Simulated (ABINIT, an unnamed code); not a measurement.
## RbCl (Fm-3m): third-order response

Wanted: vibrational spectra of RbCl (Fm-3m) from linear and non-linear response.

Program: ABINIT 10.8.3. Level of theory: DFT LDA, scalar-relativistic, plane waves, PseudoDojo norm-conserving pseudopotentials. Results are calculated unless marked as measured.

The database entry behind the starting cell differs from later determinations by our own check (about 0.5 % short), so it need not match the best structure at ambient conditions.

## 1. Starting point

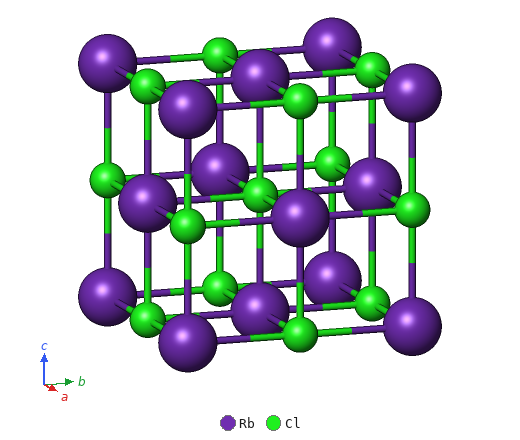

Start, viewed slightly off an axis; rubidium purple, chlorine green. This picture shows the conventional cell, with its axes. Some periodic images of atoms are drawn too.

As a file:

```cif
data_structure
_symmetry_space_group_name_H-M 'P 1'
_symmetry_Int_Tables_number 1
_cell_length_a 4.5121
_cell_length_b 4.5121
_cell_length_c 4.5121
_cell_angle_alpha 60.000
_cell_angle_beta 60.000
_cell_angle_gamma 60.000
_cell_volume 64.96
loop_
_atom_site_label
_atom_site_type_symbol
_atom_site_fract_x
_atom_site_fract_y
_atom_site_fract_z
_atom_site_occupancy
Rb1 Rb 0.00000 0.00000 0.00000 1
Cl2 Cl 0.50000 0.50000 0.50000 1
```

## 2. Relaxing the cell and atoms

The harmonic expansion needs vanishing forces, and a free crystal bears no stress, so cell and atoms are brought to rest. Stress is more sensitive to the basis than forces are: the last 3 Ha under the cutoff are smoothed with ecutsm, and the cutoff is raised above that of the later runs.

The starting cell comes from a relaxation made beforehand in the unnamed code (LDA, PseudoDojo NC).

relax.abi

```
# relaxation
ionmov 2
optcell 2
dilatmx 1.08
ntime 40
tolmxf 1.0d-05
tolvrs 1.0d-14
prtwf 0
prtden 0
chksymtnons 0

# basis, mesh and filling
ecut 31.0
ecutsm 3.0
ngkpt 6 6 6
nshiftk 1
shiftk 0.0 0.0 0.0
istwfk *1
occopt 1
nband 8
nstep 100
diemac 9.0
prtebands 0
prtgsr 0

# cell and atoms
acell 8.526592162 8.526592162 8.526592162
rprim 
    0.0 0.7071067812 0.7071067812
    0.7071067812 0.0 0.7071067812
    0.7071067812 0.7071067812 0.0
ntypat 2
znucl 37 17
natom 2
typat 1 2
xred 
    0.0 0.0 0.0
    0.5 0.5 0.5
pp_dirpath "./pseudo"
pseudos "Rb.upf, Cl.upf"
```

On the command line:

```sh
OMP_NUM_THREADS=1 mpirun -n 2 abinit relax.abi > relax.log
```

Numbers of over 12 decimals in the logs are rounded to 6 here.

relax.abo, the main output file:

```text
[banners, grids, parts of the stress and lines that vanish by symmetry left out]
- input  file    -> relax.abi
- output file    -> relax.abo
- root for input  files -> relaxi
[...]
Symmetries : space group Fm -3 m (#225); Bravais cF (face-center cubic)
[...]
mpw =        4576          nfft =      110592          nkpt =          16
[...]
== DATASET  1 ==================================================================
[...]
cutoff_energies: {ecut:  31.0, pawecutdg:  -1.0, }
[...]
ETOT  1  -43.614058448412    -4.361E+01 1.753E-01 1.203E+02
 ETOT  2  -43.651499658704    -3.744E-02 5.131E-06 6.900E+00
 ETOT  3  -43.652522442070    -1.023E-03 8.943E-06 1.266E+00
 ETOT  4  -43.652620988332    -9.855E-05 2.449E-06 5.684E-02
 ETOT  5  -43.652626690944    -5.703E-06 9.751E-08 1.770E-03
[...]
At SCF step   12       vres2   =  1.24E-15 < tolvrs=  1.00E-14 =>converged.
[...]
sigma(1 1)=  1.06919394E-06  sigma(3 2)=  0.00000000E+00
  sigma(2 2)=  1.06919394E-06  sigma(3 1)=  0.00000000E+00
  sigma(3 3)=  1.06919394E-06  sigma(2 1)=  0.00000000E+00
[...]
convergence: {deltae: -3.837E-13, res2:  1.237E-15, residm:  1.629E-19, diffor: null, }
etotal    :  -4.36526268E+01
[...]
ETOT  1  -43.652626815939    -4.365E+01 5.145E-11 2.136E-04
[...]
At SCF step    8       vres2   =  3.49E-16 < tolvrs=  1.00E-14 =>converged.
[...]
sigma(1 1)=  9.98374509E-07  sigma(3 2)=  0.00000000E+00
  sigma(2 2)=  9.98374509E-07  sigma(3 1)=  0.00000000E+00
  sigma(3 3)=  9.98374509E-07  sigma(2 1)=  0.00000000E+00
[...]
convergence: {deltae: -1.258E-12, res2:  3.489E-16, residm:  1.835E-19, diffor: null, }
etotal    :  -4.36526268E+01
[...]
ETOT  1  -43.652623117962    -4.365E+01 1.966E-09 4.227E-02
[...]
ETOT  8  -43.652627130347     3.340E-13 3.342E-17 6.994E-14
 ETOT  9  -43.652627130347     7.745E-13 3.565E-19 5.640E-15
 At SCF step    9       vres2   =  5.64E-15 < tolvrs=  1.00E-14 =>converged.
[...]
sigma(1 1)= -2.64377313E-09  sigma(3 2)=  0.00000000E+00
  sigma(2 2)= -2.64377313E-09  sigma(3 1)=  0.00000000E+00
  sigma(3 3)= -2.64377313E-09  sigma(2 1)=  0.00000000E+00
[...]
convergence: {deltae:  7.745E-13, res2:  5.640E-15, residm:  3.565E-19, diffor: null, }
etotal    :  -4.36526271E+01
[...]
At Broyd/MD step   3, gradients are converged :
[...]
sigma(1 1)= -2.64377313E-09  sigma(3 2)=  0.00000000E+00
  sigma(2 2)= -2.64377313E-09  sigma(3 1)=  0.00000000E+00
  sigma(3 3)= -2.64377313E-09  sigma(2 1)=  0.00000000E+00
[...]
- sigma(1 1)= -7.77824909E-05  sigma(3 2)=  0.00000000E+00
- sigma(2 2)= -7.77824909E-05  sigma(3 1)=  0.00000000E+00
- sigma(3 3)= -7.77824908E-05  sigma(2 1)=  0.00000000E+00
[...]
fcart     -0.0000000000E+00 -0.0000000000E+00 -0.0000000000E+00
           strten     -2.6437731305E-09 -2.6437731279E-09 -2.6437731275E-09
================================================================================

[key lines of the parts left out:]
pressure_GPa:   7.7782E-05
Total energy (etotal) [Ha]= -4.36526271303465E+01
```

It took 46 s on 2 MPI ranks of Arm Neoverse N1, shared host; 92 s of CPU time.

Little changed from the start: no atom moved by 0.005 Å and no cell edge by 0.1 %.

This step gave:

| Property | Result |
| --- | --- |
| volume per atom | 32.43 Å³ |
| pressure | 7.78e-5 GPa |

## 3. Self-consistent run for the response

First-order wavefunctions inherit every error of the ground state, hence the very tight tolvrs. The mesh is shifted off Γ, since shifted meshes converge sums over the zone faster.

gs.abi

```
# ground state
tolvrs 1.0d-16
prtden 1
prtwf 1

# basis, mesh and filling
ecut 24.0
ngkpt 4 4 4
nshiftk 4
shiftk 
    0.5 0.5 0.5
    0.5 0.0 0.0
    0.0 0.5 0.0
    0.0 0.0 0.5
istwfk *1
occopt 1
nband 8
nstep 100
diemac 9.0
prtebands 0
prtgsr 0

# cell and atoms
acell 8.522468638 8.522468638 8.522468638
rprim 
    0.0 0.7071067812 0.7071067812
    0.7071067812 0.0 0.7071067812
    0.7071067812 0.7071067812 0.0
ntypat 2
znucl 37 17
natom 2
typat 1 2
xred 
    0.0 0.0 0.0
    0.5 0.5 0.5
pp_dirpath "./pseudo"
pseudos "Rb.upf, Cl.upf"
```

On the command line:

```sh
OMP_NUM_THREADS=1 mpirun -n 2 abinit gs.abi > gs.log
```

gs.abo, the main output file:

```text
[banners, grids, parts of the stress and lines that vanish by symmetry left out]
- input  file    -> gs.abi
- output file    -> gs.abo
- root for input  files -> gsi
[...]
Symmetries : space group Fm -3 m (#225); Bravais cF (face-center cubic)
[...]
mpw =        2481          nfft =       64000          nkpt =          10
[...]
== DATASET  1 ==================================================================
[...]
cutoff_energies: {ecut:  24.0, pawecutdg:  -1.0, }
[...]
ETOT  1  -43.627011129354    -4.363E+01 2.992E-02 8.343E+01
 ETOT  2  -43.650118005484    -2.311E-02 1.953E-06 8.583E+00
 ETOT  3  -43.652326462029    -2.208E-03 2.067E-05 6.492E-01
 ETOT  4  -43.652413997913    -8.754E-05 1.595E-06 5.134E-03
 ETOT  5  -43.652414900324    -9.024E-07 1.684E-08 4.243E-04
[...]
ETOT 12  -43.652414939862     1.137E-13 5.085E-21 4.145E-16
 ETOT 13  -43.652414939861     1.144E-12 9.610E-22 6.516E-18
 At SCF step   13       vres2   =  6.52E-18 < tolvrs=  1.00E-16 =>converged.
[...]
sigma(1 1)=  3.37173758E-06  sigma(3 2)=  0.00000000E+00
  sigma(2 2)=  3.37173758E-06  sigma(3 1)=  0.00000000E+00
  sigma(3 3)=  3.37173758E-06  sigma(2 1)=  0.00000000E+00
[...]
convergence: {deltae:  1.144E-12, res2:  6.516E-18, residm:  9.610E-22, diffor: null, }
etotal    :  -4.36524149E+01
[...]
sigma(1 1)=  3.37173758E-06  sigma(3 2)=  0.00000000E+00
  sigma(2 2)=  3.37173758E-06  sigma(3 1)=  0.00000000E+00
  sigma(3 3)=  3.37173758E-06  sigma(2 1)=  0.00000000E+00
[...]
- sigma(1 1)=  9.91999444E-02  sigma(3 2)=  0.00000000E+00
- sigma(2 2)=  9.91999444E-02  sigma(3 1)=  0.00000000E+00
- sigma(3 3)=  9.91999444E-02  sigma(2 1)=  0.00000000E+00
[...]
fcart     -0.0000000000E+00 -0.0000000000E+00 -0.0000000000E+00
           strten      3.3717375764E-06  3.3717375764E-06  3.3717375764E-06
================================================================================

[key lines of the parts left out:]
pressure_GPa:  -9.9200E-02
```

It took 11 s on 2 MPI ranks; 21 s of CPU time.

Read from the output:

- pressure: -0.09920 GPa

The cell stands at -0.099 GPa, close enough for phonons.

## 4. The gap at rest

Empty bands on the ground state's density check that the gap assumed so far is there in this cell.

gap.abi

```
# empty bands on the ground state's density
iscf -2
getden_filepath "gso_DEN"
tolwfr 1.0d-12
nbdbuf 2
prtwf 0

# basis, mesh and filling
ecut 24.0
ngkpt 6 6 6
nshiftk 1
shiftk 0.0 0.0 0.0
istwfk *1
occopt 1
nband 12
nstep 100
diemac 9.0
prtebands 0
prtgsr 0

# cell and atoms
acell 8.522468638 8.522468638 8.522468638
rprim 
    0.0 0.7071067812 0.7071067812
    0.7071067812 0.0 0.7071067812
    0.7071067812 0.7071067812 0.0
ntypat 2
znucl 37 17
natom 2
typat 1 2
xred 
    0.0 0.0 0.0
    0.5 0.5 0.5
pp_dirpath "./pseudo"
pseudos "Rb.upf, Cl.upf"
```

On the command line:

```sh
OMP_NUM_THREADS=1 mpirun -n 2 abinit gap.abi > gap.log
```

gap.abo, the main output file:

```text
[banners, grids, parts of the stress and lines that vanish by symmetry left out]
- input  file    -> gap.abi
- output file    -> gap.abo
- root for input  files -> gapi
[...]
Symmetries : space group Fm -3 m (#225); Bravais cF (face-center cubic)
[...]
mpw =        2485          nfft =       64000          nkpt =          16
[...]
== DATASET  1 ==================================================================
[...]
cutoff_energies: {ecut:  24.0, pawecutdg:  -1.0, }
[...]
-outvars: echo values of variables after computation
            acell      8.5224686380E+00  8.5224686380E+00  8.5224686380E+00 Bohr
================================================================================
```

Elapsed: 12 s, on 2 MPI ranks.

Read from the output:

```yaml
gap_on_the_k_mesh: 4.847 eV
```

In this cell the gap on the mesh is 4.8 eV, direct, so fixed occupations hold.

## 5. Zone-centre response

The derivative of the wavefunctions by k comes first, since the response to a field is built on it; then the field and the displacements that symmetry doesn't supply are solved at q = 0. By the 2n+1 theorem the first-order wavefunctions also give third derivatives: Raman tensors and the non-linear susceptibility.

It reads the wavefunctions written in step 3.

dfpt_gamma.abi

```
ndtset 3

# common to the responses
getwfk_filepath "gso_WFK"
kptopt 2
nqpt 1
qpt 0.0 0.0 0.0
asr 0
chneut 0

# d/dk
rfelfd1 2
rfdir1 1 1 1
iscf1 -3
tolwfr1 1.0d-20

# displacements, field
rfphon2 1
rfatpol2 1 2
rfdir2 1 1 1
rfelfd2 3
getddk2 1
tolvrs2 1.0d-10
prepanl2 1
prtden2 1

# third order
optdriver3 5
getden_filepath3 "gso_DEN"
get1den3 2
get1wf3 2
getddk3 1
d3e_pert1_elfd3 1
d3e_pert1_phon3 1
d3e_pert1_atpol3 1 2
d3e_pert1_dir3 1 1 1
d3e_pert2_elfd3 1
d3e_pert2_dir3 1 1 1
d3e_pert3_elfd3 1
d3e_pert3_dir3 1 1 1
usepead3 1
tolvrs3 1.0d-10

# basis, mesh and filling
ecut 24.0
ngkpt 4 4 4
nshiftk 4
shiftk 
    0.5 0.5 0.5
    0.5 0.0 0.0
    0.0 0.5 0.0
    0.0 0.0 0.5
istwfk *1
occopt 1
nband 8
nstep 100
diemac 9.0
prtebands 0
prtgsr 0

# cell and atoms
acell 8.522468638 8.522468638 8.522468638
rprim 
    0.0 0.7071067812 0.7071067812
    0.7071067812 0.0 0.7071067812
    0.7071067812 0.7071067812 0.0
ntypat 2
znucl 37 17
natom 2
typat 1 2
xred 
    0.0 0.0 0.0
    0.5 0.5 0.5
pp_dirpath "./pseudo"
pseudos "Rb.upf, Cl.upf"
```

On the command line:

```sh
OMP_NUM_THREADS=1 mpirun -n 2 abinit dfpt_gamma.abi > dfpt_gamma.log
```

dfpt_gamma.abo, the main output file:

```text
[banners, grids, parts of the stress and lines that vanish by symmetry left out]
- input  file    -> dfpt_gamma.abi
- output file    -> dfpt_gamma.abo
- root for input  files -> dfpt_gammai
[...]
DATASET    1 : space group Fm -3 m (#225); Bravais cF (face-center cubic)
[...]
nfft =       64000          nkpt =         128
[...]
DATASET    2 : space group Fm -3 m (#225); Bravais cF (face-center cubic)
[...]
nfft =       64000          nkpt =         128
[...]
DATASET    3 : space group Fm -3 m (#225); Bravais cF (face-center cubic)
[...]
mpw =        2481          nfft =       64000          nkpt =         128
[...]
== DATASET  1 ==================================================================
[...]
cutoff_energies: {ecut:  24.0, pawecutdg:  -1.0, }
[...]
- 17.00000   7.00000  180309                  znucl, zion, pspdat
[...]
Perturbation : derivative vs k along direction   1
[...]
-ETOT  1  -12.669013766948     -1.267E+01 1.451E-01 0.000E+00
 ETOT  2  -12.703306866819     -3.429E-02 8.120E-04 0.000E+00
 ETOT  3  -12.703604938089     -2.981E-04 1.366E-05 0.000E+00
 ETOT  4  -12.703608036392     -3.098E-06 1.064E-07 0.000E+00
 ETOT  5  -12.703608070916     -3.452E-08 2.200E-09 0.000E+00
[...]
At SCF step   12   max residual=  9.96E-21 < tolwfr=  1.00E-20 =>converged.
[...]
Perturbation : derivative vs k along direction   2
[...]
-ETOT  1  -12.669013766744     -1.267E+01 1.451E-01 0.000E+00
[...]
At SCF step   12   max residual=  9.96E-21 < tolwfr=  1.00E-20 =>converged.
[...]
Perturbation : derivative vs k along direction   3
[...]
-ETOT  1  -12.669013766540     -1.267E+01 1.451E-01 0.000E+00
[...]
At SCF step   12   max residual=  9.96E-21 < tolwfr=  1.00E-20 =>converged.
[...]
1        1       1.3135408932    0.0000000000
     1        2       0.6567704466   -0.0000000000
     1        3       0.6567704466    0.0000000000
     2        1       0.6567704466   -0.0000000000
     2        2       1.3135408933   -0.0000000000
     2        3       0.6567704466   -0.0000000000
     3        1       0.6567704466    0.0000000000
     3        2       0.6567704466   -0.0000000000
     3        3       1.3135408933    0.0000000000
[...]
== DATASET  2 ==================================================================
[...]
cutoff_energies: {ecut:  24.0, pawecutdg:  -1.0, }
[...]
Perturbation : displacement of atom   1   along direction   1
[...]
-ETOT  1   1.832820     -1.383E+03 5.352E+00 7.006E+01
[...]
At SCF step   10       vres2   =  2.26E-13 < tolvrs=  1.00E-10 =>converged.
[...]
Perturbation : displacement of atom   2   along direction   1
[...]
-ETOT  1   2.010787     -8.890E+02 3.369E+00 9.295E+02
[...]
At SCF step   10       vres2   =  1.90E-11 < tolvrs=  1.00E-10 =>converged.
[...]
Perturbation : homogeneous electric field along direction   1
[...]
-ETOT  1  -36.061763848269     -3.606E+01 9.775E-01 1.599E+04
[...]
At SCF step   11       vres2   =  2.85E-11 < tolvrs=  1.00E-10 =>converged.
[...]
Perturbation : homogeneous electric field along direction   2
[...]
-ETOT  1  -36.061763847666     -3.606E+01 9.775E-01 1.599E+04
[...]
At SCF step   11       vres2   =  2.85E-11 < tolvrs=  1.00E-10 =>converged.
[...]
Perturbation : homogeneous electric field along direction   3
[...]
-ETOT  1  -36.061763847063     -3.606E+01 9.775E-01 1.599E+04
[...]
ETOT 10  -43.114810906364     -7.219E-12 1.070E-13 1.036E-09
 ETOT 11  -43.114810906364     -3.268E-13 6.327E-15 2.847E-11
 At SCF step   11       vres2   =  2.85E-11 < tolvrs=  1.00E-10 =>converged.
[...]
Dielectric tensor, in cartesian coordinates,
[...]
1    4   1    4         2.5182208037        -0.0000000000
   1    4   2    4         0.0000000000        -0.0000000000
   1    4   3    4         0.0000000000        -0.0000000000
   2    4   1    4         0.0000000000        -0.0000000000
   2    4   2    4         2.5182208037        -0.0000000000
   2    4   3    4         0.0000000000        -0.0000000000
   3    4   1    4         0.0000000000        -0.0000000000
   3    4   2    4         0.0000000000        -0.0000000000
   3    4   3    4         2.5182208037        -0.0000000000
  Effective charges, in cartesian coordinates,
[...]
1    1   1    4         1.1584018726         0.0000000000
   2    1   1    4        -0.0000000000         0.0000000000
   3    1   1    4         0.0000000000         0.0000000000
   1    2   1    4        -1.1574495634         0.0000000000
   2    2   1    4         0.0000000000         0.0000000000
[...]
Effective charges, in cartesian coordinates,
[...]
2    4   1    2        -0.0000000000         0.0000000000
   3    4   1    2        -0.0000000000         0.0000000000
   1    4   2    2        -0.0000000000         0.0000000000
   2    4   2    2        -1.1574496312         0.0000000000
   3    4   2    2         0.0000000000         0.0000000000
   1    4   3    2         0.0000000000         0.0000000000
   2    4   3    2         0.0000000000         0.0000000000
   3    4   3    2        -1.1574496312         0.0000000000
  Phonon wavevector (reduced coordinates) :  0.00000  0.00000  0.00000
 Phonon energies in Hartree :
[...]
Phonon frequencies in cm-1    :
-  4.097271E-01  4.097272E-01  4.097276E-01  1.319182E+02  1.319182E+02
-  1.319182E+02
  Phonon at Gamma, with non-analyticity in the
[...]
Phonon energies in Hartree :
[...]
Phonon frequencies in cm-1    :
-  4.097271E-01  4.097272E-01  4.112553E-01  1.319182E+02  1.319182E+02
-  1.830751E+02
  Phonon at Gamma, with non-analyticity in the
[...]
Phonon energies in Hartree :
[...]
Phonon frequencies in cm-1    :
-  4.097271E-01  4.097276E-01  4.112550E-01  1.319182E+02  1.319182E+02
-  1.830751E+02
  Phonon at Gamma, with non-analyticity in the
[...]
Phonon energies in Hartree :
[...]
Phonon frequencies in cm-1    :
-  4.097272E-01  4.097276E-01  4.112549E-01  1.319182E+02  1.319182E+02
-  1.830751E+02
[...]
== DATASET  3 ==================================================================
[...]
cutoff_energies: {ecut:  24.0, pawecutdg:  -1.0, }
[...]
1          1       -0.000000000       -0.000000000       -0.000000000
[...]
1          2       -0.000000000       -0.000000000       -0.000000000
[...]
1          3       -0.000000000       -0.000000000       -0.000000000
[...]
2          1       -0.000000000       -0.000000000       -0.000000000
[...]
2          2       -0.000000000       -0.000000000       -0.000000000
[...]
2          3       -0.000000000       -0.000000000       -0.000000000
[...]
strten2     0.0000000000E+00  0.0000000000E+00  0.0000000000E+00
           strten3     0.0000000000E+00  0.0000000000E+00  0.0000000000E+00
================================================================================
```

Elapsed: 11 min, on 2 MPI ranks.

Read from the output:

```yaml
miss_of_the_charge_sum_rule: 9.52e-4 e
largest_acoustic_frequency_at_the_zone_centre_before_the_sum_rule: 0.41 cm⁻¹
highest_optical_zone_centre_mode_no_lo_to_term: 131.9 cm⁻¹
lowest_optical_zone_centre_mode: 131.9 cm⁻¹
mean_high_frequency_dielectric_constant: 2.518
largest_born_charge_in_size_third_of_the_trace: 1.158 e
```

Born charge (rows field, columns displacement), before the sum rule (e), principal values of the symmetric part by kind of site:

```tsv
atom	atoms with these values	low	middle	high	mean
Rb1	1	1.16	1.16	1.16	1.16
Cl2	1	-1.16	-1.16	-1.16	-1.16
```

In full for Cl2:

```
-1.16  0.00  0.00
 0.00 -1.16  0.00
 0.00  0.00 -1.16
```

High-frequency dielectric tensor:

```
2.52 0.00 0.00
0.00 2.52 0.00
0.00 0.00 2.52
```

The acoustic modes at Γ come out as far as 0.4 cm⁻¹ from zero, where they should vanish, a small numerical error; the Born charges miss their sum rule by 9.5e-4 e, which is good.

(Part 1 of 3 ends here.)

[Host names and launcher messages were left out of these logs when they were recorded.]

[Logs are printed without paths, hosts, clocks, repeated set-up lines and the standing remarks that a program may print on its own settings, such as how far it seeks lower states.]

[Hosts, paths, dates, database ids (printed as entryN), source tags and the programs' standing remarks are cut or masked in the printed files.]
